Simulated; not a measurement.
ZnO2

```cif
data_structure
_symmetry_space_group_name_H-M 'P 1'
_symmetry_Int_Tables_number 1
_cell_length_a 7.0746
_cell_length_b 7.0746
_cell_length_c 8.2790
_cell_angle_alpha 90.000
_cell_angle_beta 90.000
_cell_angle_gamma 120.000
_cell_volume 358.85
loop_
_atom_site_label
_atom_site_type_symbol
_atom_site_fract_x
_atom_site_fract_y
_atom_site_fract_z
_atom_site_occupancy
Zn1 Zn 0.00000 0.50000 0.00000 1
Zn2 Zn 0.66667 0.83333 0.33333 1
Zn3 Zn 0.33333 0.16667 0.66667 1
Zn4 Zn 0.50000 0.00000 0.00000 1
Zn5 Zn 0.16667 0.33333 0.33333 1
Zn6 Zn 0.83333 0.66667 0.66667 1
Zn7 Zn 0.50000 0.50000 0.00000 1
Zn8 Zn 0.16667 0.83333 0.33333 1
Zn9 Zn 0.83333 0.16667 0.66667 1
Zn10 Zn 0.00000 0.00000 0.00000 1
Zn11 Zn 0.66667 0.33333 0.33333 1
Zn12 Zn 0.33333 0.66667 0.66667 1
O1 O 0.27494 0.22506 0.13747 1
O2 O 0.94161 0.55839 0.47080 1
O3 O 0.60827 0.89173 0.80414 1
O4 O 0.95012 0.72506 0.13747 1
O5 O 0.61679 0.05839 0.47080 1
O6 O 0.28345 0.39173 0.80414 1
O7 O 0.77494 0.04988 0.13747 1
O8 O 0.44161 0.38321 0.47080 1
O9 O 0.10827 0.71655 0.80414 1
O10 O 0.33333 0.66667 0.25426 1
O11 O 0.00000 0.00000 0.58759 1
O12 O 0.66667 0.33333 0.92092 1
O13 O 0.33333 0.66667 0.07908 1
O14 O 0.00000 0.00000 0.41241 1
O15 O 0.66667 0.33333 0.74574 1
O16 O 0.89173 0.28345 0.19586 1
O17 O 0.55839 0.61679 0.52920 1
O18 O 0.22506 0.95012 0.86253 1
O19 O 0.71655 0.60827 0.19586 1
O20 O 0.38321 0.94161 0.52920 1
O21 O 0.04988 0.27494 0.86253 1
O22 O 0.39173 0.10827 0.19586 1
O23 O 0.05839 0.44161 0.52920 1
O24 O 0.72506 0.77494 0.86253 1
```

Space group R-3; a point of a scan over the structure, not its minimum; a structure from a database of computed crystals, not necessarily the ambient phase; not relaxed (largest force 0.8 eV/Å); computed pressure about −12 GPa in this cell; PAW files of the earlier set (soft_1).

Level of theory: DFT LDA, scalar-relativistic, plane waves, PAW.

Core electrons are frozen (PAW), and the valence fields are smoothed inside the atomic spheres.

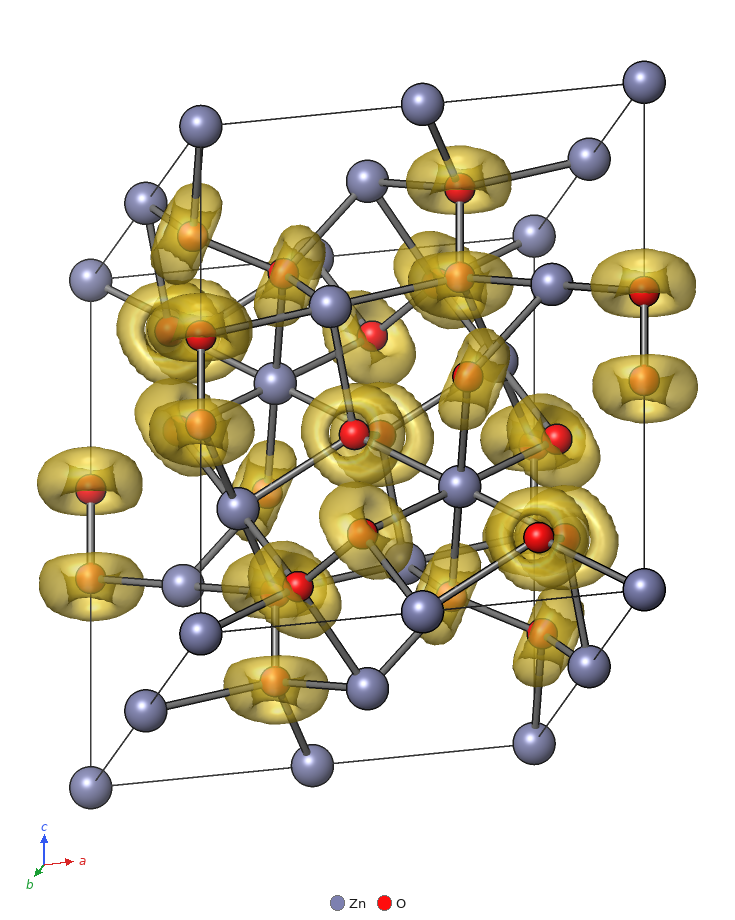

Figure 1. Isosurface of the electron localisation function at 0.8 (yellow), seen at an oblique angle. Only the valence region is drawn (cores and ρ < 0.01 e/Å³ removed). Sticks mark near contacts.

> Where are the electrons localised?

The ELF exceeds this value in 24 regions wrapped around O (the valence shell of each), counted in one cell of 36 atoms. Regions shared between cells count once. Along the contacts the grid gives the following. O–O (1.45 Å): the ELF peaks at about 0.70 between the atoms. Zn–O (2.10 Å): the ELF peaks at about 0.90 in the valence shell of O, 0.6 Å from its nucleus, and is about 0.20 at the midpoint: no shared electron pair shows on this line.

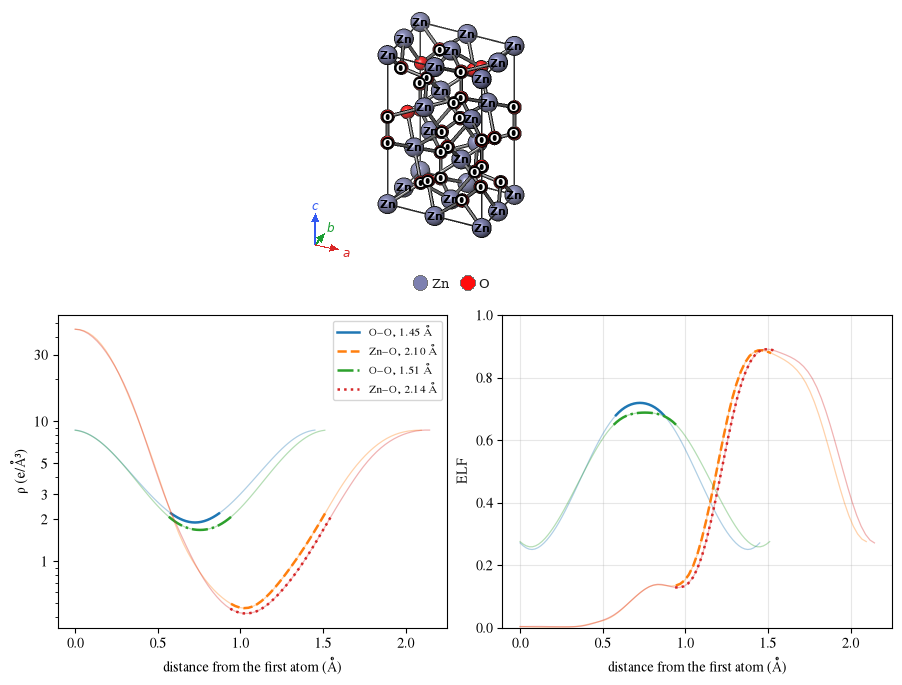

Figure 2. Valence charge density (pseudo) and electron localisation function along straight lines between neighbouring atoms. Thin, pale parts lie inside the atomic spheres. The structure is drawn too.

> What can be read from the curves?

O–O (1.45 Å): ρ is about 1.9 e/Å³ halfway; the ELF peaks at about 0.70 between the atoms.
Zn–O (2.10 Å): the density is about 0.46 e/Å³ at the midpoint; the ELF peaks at about 0.90 in the valence shell of O, 0.6 Å from its nucleus, and is about 0.20 at the midpoint (no localised pair shows between them).
O–O (1.51 Å): the density is about 1.7 e/Å³ at the midpoint; the ELF peaks at about 0.70 between the atoms.
Zn–O (2.14 Å): the density is about 0.43 e/Å³ at the midpoint; the ELF peaks at about 0.90 in the valence shell of O, 0.6 Å from its nucleus, and is about 0.20 at the midpoint; no shared electron pair shows on this line.

> Does the calculation make it a metal, or give it a gap?

It is gapped, with a Kohn–Sham gap of 1.9 eV on the k-point mesh, an upper bound to the gap of this method.

Cost: a run of the LDA single point behind this (12 atoms in its input) needed 9.8 s of wall time on 4 threads of Intel Xeon Platinum 8259CL (Skylake/Cascade Lake), with a peak memory of 0.75 GiB. The command was `dft run input.yaml --threads 4 --pin off --max-ram 8192MiB --backend cpu --events-out ev --progress --plain --runs-dir out`. The host was shared, so the time is rough. The program was a development build.
